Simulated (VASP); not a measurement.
## Run report: Ca, efg calculation

System: Ca (1 atom in the cell).
Method: Kohn-Sham DFT of a periodic cell, PBE, VASP PAW PBE potentials, recommended, no spin polarisation (VASP 6.6.1).

The structure derives from an entry of the Crystallography Open Database. It belongs to a series of runs on one base structure; here: equal xy, yz and zx shear strains of -1 %, PAW files.

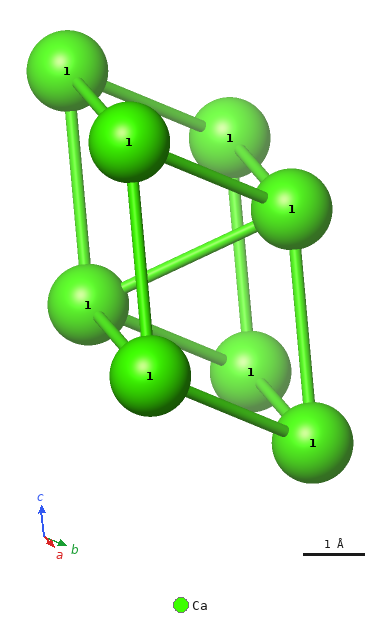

The structure (ball-and-stick view of the cell of the calculation, seen slightly off an axis; atoms are numbered from 1 in the order of the input). Near neighbours in the crystal (not all of them lie inside the picture): Ca has 8 Ca at 3.84 to 3.89 Å.

## INCAR
```
SYSTEM = Ca
PREC = Accurate ; ENCUT = 520
EDIFF = 1E-8 ; ISMEAR = -1
SIGMA = 0.05 ; LREAL = .FALSE.
LASPH = .TRUE. ; NELM = 80
ALGO = Fast ; ISIF = 2
LWAVE = .FALSE. ; LCHARG = .FALSE.
GGA = PE ; LEFG = .TRUE.
NBANDS = 11
```

## KPOINTS
```
Automatic mesh
0
G
  10 10 10
  0 0 0
```

## POSCAR
```
Ca
1.0
   -2.2624000000      2.2400000000      2.2400000000
    2.2400000000     -2.2624000000      2.2400000000
    2.2400000000      2.2400000000     -2.2624000000
Ca
1
Direct
    0.0000000000      0.0000000000      0.0000000000
```

Run on 1 thread of Intel Xeon (Sapphire Rapids), 192 GiB of memory available, shared host.

Command:
```bash
cat potpaw_PBE.64/Ca_sv/POTCAR > POTCAR
mpirun -np 1 vasp_std > vasp.out
```

## OSZICAR
```
N       E                     dE             d eps       ncg     rms          rms(c)
DAV:   1     0.668328472150E+02    0.66833E+02   -0.49694E+03  2552   0.815E+02
DAV:   2    -0.407261867213E+00   -0.67240E+02   -0.66659E+02  2780   0.209E+02
DAV:   3    -0.184626808343E+01   -0.14390E+01   -0.14210E+01  3819   0.299E+01
DAV:   4    -0.191529706401E+01   -0.69029E-01   -0.68768E-01  3315   0.509E+00
DAV:   5    -0.191672885504E+01   -0.14318E-02   -0.14316E-02  3581   0.621E-01    0.225E+00
RMM:   6    -0.191254004818E+01    0.41888E-02   -0.88966E-03  2718   0.105E+00    0.140E+00
RMM:   7    -0.191237433102E+01    0.16572E-03   -0.21343E-02  3087   0.183E+00    0.110E-01
RMM:   8    -0.191209236650E+01    0.28196E-03   -0.47642E-03  3022   0.820E-01    0.268E-02
RMM:   9    -0.191219630550E+01   -0.10394E-03   -0.12010E-03  3769   0.388E-01    0.226E-02
RMM:  10    -0.191222609725E+01   -0.29792E-04   -0.22116E-04  3920   0.147E-01    0.549E-03
RMM:  11    -0.191223231097E+01   -0.62137E-05   -0.51553E-05  4146   0.593E-02    0.968E-03
RMM:  12    -0.191223378559E+01   -0.14746E-05   -0.43255E-06  3897   0.225E-02    0.975E-03
RMM:  13    -0.191223258976E+01    0.11958E-05   -0.40533E-06  4192   0.142E-02    0.249E-03
RMM:  14    -0.191223289562E+01   -0.30586E-06   -0.74139E-07  4120   0.607E-03    0.118E-03
RMM:  15    -0.191223309082E+01   -0.19520E-06   -0.21765E-07  3706   0.261E-03    0.125E-04
RMM:  16    -0.191223310012E+01   -0.93014E-08   -0.64258E-08  2953   0.135E-03
   1 F= -.19122331E+01 E0= -.19056793E+01  d E =-.131076E-01
```

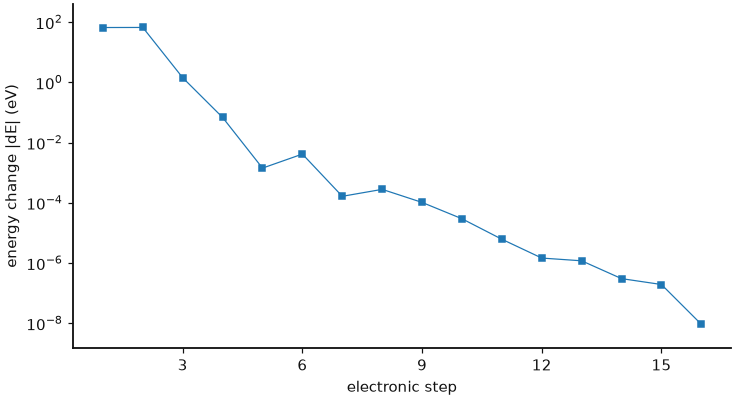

Convergence of the self-consistent field: energy change |dE| against the electronic step. It takes 16 electronic steps. The density is held fixed in the first few steps, and dE rises again when its update begins.

## Parts of OUTCAR
```
SYSTEM = Ca
   PREC = Accurate
   ENCUT = 520
   EDIFF = 1E-8
   ISMEAR = -1
   LREAL = .FALSE.
   LASPH = .TRUE.
   NELM = 80
   ISIF = 2
   GGA = PE

 ion  position               nearest neighbor table
   1  0.000  0.000  0.000-

  LATTYP: Found a trigonal (rhomboedric) cell.
 ALAT       =     3.8927694203
 COS(alpha) =    -0.3377371610

  Lattice vectors:

 A1 = (  -2.2624000000,   2.2400000000,   2.2400000000)
 A2 = (   2.2400000000,  -2.2624000000,   2.2400000000)
 A3 = (   2.2400000000,   2.2400000000,  -2.2624000000)

Analysis of symmetry for initial positions (statically):
=====================================================================
 Subroutine PRICEL returns:
 Original cell was already a primitive cell.

 Routine SETGRP: Setting up the symmetry group for a
 trigonal (rhombohedral) supercell.

 Subroutine GETGRP returns: Found 12 space group operations
 (whereof 12 operations were pure point group operations)
 out of a pool of 12 trial point group operations.

The static configuration has the point symmetry D_3d.

Analysis of symmetry for dynamics (positions and initial velocities):
=====================================================================
 Subroutine PRICEL returns:
 Original cell was already a primitive cell.

 Routine SETGRP: Setting up the symmetry group for a
 trigonal (rhombohedral) supercell.

 Subroutine GETGRP returns: Found 12 space group operations
 (whereof 12 operations were pure point group operations)
 out of a pool of 12 trial point group operations.

The dynamic configuration has the point symmetry D_3d.

 Subroutine INISYM returns: Found 12 space group operations
 (whereof 12 operations are pure point group operations),
 and found     1 'primitive' translations

----------------------------------------------------------------------------------------

                                     Primitive cell

  volume of cell :      44.9543

  direct lattice vectors                    reciprocal lattice vectors
    -2.262400000  2.240000000  2.240000000     0.002243472  0.224347239  0.224347239
     2.240000000 -2.262400000  2.240000000     0.224347239  0.002243472  0.224347239
     2.240000000  2.240000000 -2.262400000     0.224347239  0.224347239  0.002243472

  length of vectors
     3.892769420  3.892769420  3.892769420     0.317282840  0.317282840  0.317282840

  position of ions in fractional coordinates (direct lattice)
     0.000000000  0.000000000  0.000000000

  ion indices of the primitive-cell ions
   primitive index   ion index
                 1           1

----------------------------------------------------------------------------------------

 KPOINTS: Automatic mesh

Automatic generation of k-mesh.
 Grid dimensions read from file:
 generate k-points for:   10   10   10

 Generating k-lattice:

  Cartesian coordinates                     Fractional coordinates (reciprocal lattice)
     0.000224347  0.022434724  0.022434724     0.100000000 -0.000000000 -0.000000000
     0.022434724  0.000224347  0.022434724    -0.000000000  0.100000000 -0.000000000
     0.022434724  0.022434724  0.000224347    -0.000000000 -0.000000000  0.100000000

  Length of vectors
     0.031728284  0.031728284  0.031728284

  Shift w.r.t. Gamma in fractional coordinates (k-lattice)
     0.000000000  0.000000000  0.000000000

 Subroutine IBZKPT returns following result:
 ===========================================

 Found    116 irreducible k-points:

 Following reciprocal coordinates:
            Coordinates               Weight
  0.000000  0.000000  0.000000      1.000000
  0.100000 -0.000000 -0.000000      6.000000
  0.200000 -0.000000 -0.000000      6.000000
  0.300000 -0.000000 -0.000000      6.000000
  0.400000 -0.000000 -0.000000      6.000000
  0.500000  0.000000  0.000000      3.000000
  0.100000  0.100000 -0.000000      6.000000
  0.200000  0.100000  0.000000     12.000000
  0.300000  0.100000 -0.000000     12.000000
  0.400000  0.100000  0.000000     12.000000
  0.500000  0.100000 -0.000000     12.000000
 -0.400000  0.100000  0.000000     12.000000
 -0.300000  0.100000  0.000000     12.000000
 -0.200000  0.100000  0.000000     12.000000
 -0.100000  0.100000  0.000000      6.000000
  0.200000  0.200000 -0.000000      6.000000
  0.300000  0.200000 -0.000000     12.000000
  0.400000  0.200000 -0.000000     12.000000
  0.500000  0.200000 -0.000000     12.000000
 -0.400000  0.200000  0.000000     12.000000
 -0.300000  0.200000  0.000000     12.000000
 -0.200000  0.200000  0.000000      6.000000
  0.300000  0.300000 -0.000000      6.000000
  0.400000  0.300000  0.000000     12.000000
 [... further k-points ...]
   k-points           NKPTS =    116   k-points in BZ     NKDIM =    116   number of bands    NBANDS=     11
   number of dos      NEDOS =    301   number of ions     NIONS =      1
   total plane-waves  NPLWV =  27000
   dimension x,y,z NGX =    30 NGY =   30 NGZ =   30
   dimension x,y,z NGXF=    60 NGYF=   60 NGZF=   60
   ions per type =               1
   NGX,Y,Z   is equivalent  to a cutoff of  12.81, 12.81, 12.81 a.u.
   NGXF,Y,Z  is equivalent  to a cutoff of  25.62, 25.62, 25.62 a.u.
 SYSTEM =  Ca
   PREC   = accura    normal or accurate (medium, high low for compatibility)
   ISTART =      0    job   : 0-new  1-cont  2-samecut
   ICHARG =      2    charge: 1-file 2-atom 10-const
   ISPIN  =      1    spin polarized calculation?
   LNONCOLLINEAR =      F non collinear calculations
   LSORBIT =      F    spin-orbit coupling
   LASPH  =      T    aspherical Exc in radial PAW
   ENCUT  =  520.0 eV  38.22 Ry    6.18 a.u.   7.24  7.24  7.24*2*pi/ulx,y,z
   NELM   =     80;   NELMIN=  2; NELMDL= -5     # of ELM steps
   EDIFF  = 0.1E-07   stopping-criterion for ELM
   LREAL  =      F    real-space projection
   EDIFFG = 0.1E-06   stopping-criterion for IOM
   NSW    =      0    number of steps for IOM
   IBRION =     -1    ionic relax: 0-MD 1-quasi-New 2-CG
   NFREE  =      0    steps in history (QN), initial steepest desc. (CG)
   ISIF   =      2    stress and relaxation
   ISYM   =      2    0-nonsym 1-usesym 2-fastsym
   POTIM  = 0.5000    time-step for ionic-motion
   TEBEG  =    0.0;   TEEND  =   0.0 temperature during run
   PSTRESS=    0.0 pullay stress
   NELECT =      10.0000    total number of electrons
   NUPDOWN=      -1.0000    fix difference up-down
   EMIN   =  10.00;   EMAX   =-10.00  energy-range for DOS
   EFERMI =   0.00;   METHOD = LEGACY
   ISMEAR =    -1;   SIGMA  =   0.05  broadening in eV -4-tet -1-fermi 0-gaus
   EFERMI_NEDOS =   21; number of points for ismear=-14 and -15
   IALGO  =     68    algorithm
   IMIX   =      4    mixing-type and parameters
     AMIX     =   0.40;   BMIX     =  1.00
     AMIX_MAG =   1.60;   BMIX_MAG =  1.00
  volume/ion in A,a.u.               =      44.95       303.37
  Fermi-wavevector in a.u.,A,eV,Ry     =   0.991938  1.874490 13.387321  0.983940
  Thomas-Fermi vector in A             =   2.123714
   LORBIT       =      0    0 simple, 1 ext, 2 COOP (PROOUT), +10 PAW based schemes
   GGA     = PE    functional components
   LHFCALC =     F    Hartree Fock is set to
   AEXX    =    0.0000 exact exchange contribution
   IVDW    =     0    specifies the selected vdW correction
   LEPSILON=     F    determine dielectric tensor
   LRPA    =     F    only Hartree local field effects (RPA)
 non-spin polarized calculation
 RMM-DIIS sequential band-by-band and
  energy-cutoff  :      520.00
  volume of cell :       44.95
 maximum number of plane-waves:      1240
 NGX is ok and might be reduce to    30
   NGX = 15   NGY = 15   NGZ = 15

 number of electron      10.0000001 magnetization

 Free energy of the ion-electron system (eV)
  ---------------------------------------------------
  ext. energy  EPLUGINS =         0.00000000
  ---------------------------------------------------
  free energy    TOTEN  =        -1.91223310 eV

  energy without entropy =       -1.89912549  energy(sigma->0) =       -1.90567929

 E-fermi :   1.7720     XC(G=0):  -7.5435     alpha+bet : -6.6550

 val. band max:        1.7663054349   @ k =   0.5000   0.5000   0.3000
 cond. band min:       1.7809726266   @ k =   0.4000   0.2000  -0.0000
 fundamental gap:      0.0146671917
 Fermi energy:         1.7720227168

 k-point     1 :       0.0000    0.0000    0.0000
  band No.  band energies     occupation
      1     -40.4566      2.00000
      2     -21.3786      2.00000
      3     -21.3779      2.00000
      4     -21.3779      2.00000
      5      -2.1918      2.00000
      6       3.9045      0.00000
      7       3.9887      0.00000
      8       3.9887      0.00000
      9       4.9506      0.00000
     10       4.9506      0.00000
     11      11.5401      0.00000

 k-point     2 :       0.1000   -0.0000   -0.0000
  band No.  band energies     occupation
      1     -40.4555      2.00000
      2     -21.3895      2.00000
      3     -21.3819      2.00000
      4     -21.3778      2.00000
      5      -2.0186      2.00000
      6       3.8847      0.00000
      7       3.8905      0.00000
      8       4.0695      0.00000
      9       4.8288      0.00000
     10       4.9509      0.00000
     11      11.4450      0.00000

 k-point     3 :       0.2000   -0.0000   -0.0000
  band No.  band energies     occupation
      1     -40.4526      2.00000
      2     -21.4183      2.00000
      3     -21.3917      2.00000
      4     -21.3776      2.00000
      5      -1.5150      2.00000
      6       3.5692      0.00000
      7       3.6331      0.00000
      8       4.4314      0.00000
      9       4.7272      0.00000
     10       4.9699      0.00000
     11      10.0692      0.00000

 k-point     4 :       0.3000   -0.0000   -0.0000
  band No.  band energies     occupation
      1     -40.4491      2.00000
      2     -21.4536      2.00000
      3     -21.4039      2.00000
      4     -21.3774      2.00000
      5      -0.7333      2.00000
      6       2.9754      0.00000
      7       3.3554      0.00000
      8       4.7958      0.00000
      9       4.9888      0.00000
     10       5.0336      0.00000
     11       8.4082      0.00000

 k-point     5 :       0.4000   -0.0000   -0.0000
  band No.  band energies     occupation
      1     -40.4462      2.00000
      2     -21.4818      2.00000
      3     -21.4137      2.00000
      4     -21.3772      2.00000
      5       0.2149      2.00000
      6       2.2830      0.00007
      7       3.1517      0.00000
      8       4.8434      0.00000
      9       5.1259      0.00000
     10       5.5961      0.00000
     11       7.2029      0.00000

 [... the levels of 18 k-points are left out ...]

 k-point    24 :       0.4000    0.3000    0.0000
  band No.  band energies     occupation
      1     -40.4443      2.00000
      2     -21.4630      2.00000
      3     -21.4448      2.00000
      4     -21.3918      2.00000
      5       1.4688      1.99537
      6       2.0977      0.00296
      7       2.4359      0.00000
      8       4.9449      0.00000
      9       5.0921      0.00000
     10       6.0897      0.00000
     11       6.4689      0.00000

 [... further k-points ...]

------------------------ aborting loop because EDIFF is reached ----------------------------------------

  FORCE on cell =-STRESS in cart. coord.  units (eV):
  Direction    XX          YY          ZZ          XY          YZ          ZX
  --------------------------------------------------------------------------------------
  -------------------------------------------------------------------------------------
  Total       -0.2708420     -0.2708420     -0.2708420      0.0387529      0.0387529      0.0387529
  in kB       -9.6528420     -9.6528420     -9.6528420      1.3811586      1.3811586      1.3811586
  external PRESSURE =      -9.6528420 kB  Pullay stress =       0.0000000 kB

 VOLUME and BASIS-vectors are now :
 -----------------------------------------------------------------------------
  energy-cutoff  :      520.00
  volume of cell :       44.95
      direct lattice vectors                 reciprocal lattice vectors
    -2.262400000  2.240000000  2.240000000     0.002243472  0.224347239  0.224347239
     2.240000000 -2.262400000  2.240000000     0.224347239  0.002243472  0.224347239
     2.240000000  2.240000000 -2.262400000     0.224347239  0.224347239  0.002243472

 POSITION                                       TOTAL-FORCE (eV/Angst)
 -----------------------------------------------------------------------------------
      0.00000      0.00000      0.00000         0.000000     -0.000000      0.000000
 -----------------------------------------------------------------------------------
    total drift:                               -0.000000     -0.000000      0.000000

  FREE ENERGIE OF THE ION-ELECTRON SYSTEM (eV)
  ---------------------------------------------------
  free  energy   TOTEN  =        -1.9122331001 eV

  energy  without entropy=       -1.8991254864  energy(sigma->0) =       -1.90567929

 Electric field gradients (V/A^2)
---------------------------------------------------------------------
 ion       V_xx      V_yy      V_zz      V_xy      V_xz      V_yz
---------------------------------------------------------------------
   1      -0.000    -0.000     0.000     0.918     0.918     0.918
---------------------------------------------------------------------

 Electric field gradients after diagonalization (V/A^2)
 (convention: |V_zz| > |V_xx| > |V_yy|)
----------------------------------------------------------------------
 ion       V_xx      V_yy      V_zz     asymmetry (V_yy - V_xx)/ V_zz
----------------------------------------------------------------------
   1      -0.918    -0.918     1.835       0.000
----------------------------------------------------------------------

           NMR quadrupolar parameters

 Cq : quadrupolar parameter    Cq=e*Q*V_zz/h
 eta: asymmetry parameters     (V_yy - V_xx)/ V_zz
 Q  : nuclear electric quadrupole moment in mb (millibarn)
----------------------------------------------------------------------
 ion       Cq(MHz)       eta       Q (mb)
----------------------------------------------------------------------
   1       0.004       0.000       1.000
----------------------------------------------------------------------
```

## CONTCAR
```
Ca
   1.00000000000000
    -2.2624000000000000    2.2400000000000002    2.2400000000000002
     2.2400000000000002   -2.2624000000000000    2.2400000000000002
     2.2400000000000002    2.2400000000000002   -2.2624000000000000
  Ca
     1
Direct
     0.0000000000000000    0.0000000000000000    0.0000000000000000

  0.00000000E+00  0.00000000E+00  0.00000000E+00
```

## Summary

| quantity | value |
| --- | --- |
| outcome | converged |
| space group (tolerance 0.01 Å) | R-3m (166) |
| electrons treated | 10 |
| free energy | −1.9122 eV |
| Fermi energy of the self-consistent step | 1.772 eV |
| gap on the k-point mesh | none (metallic) |
| pressure | −0.97 GPa |
| largest force (length of the vector) | under 0.001 eV/Å |
| wall time | 49 s |
| peak memory | 0.19 GiB |
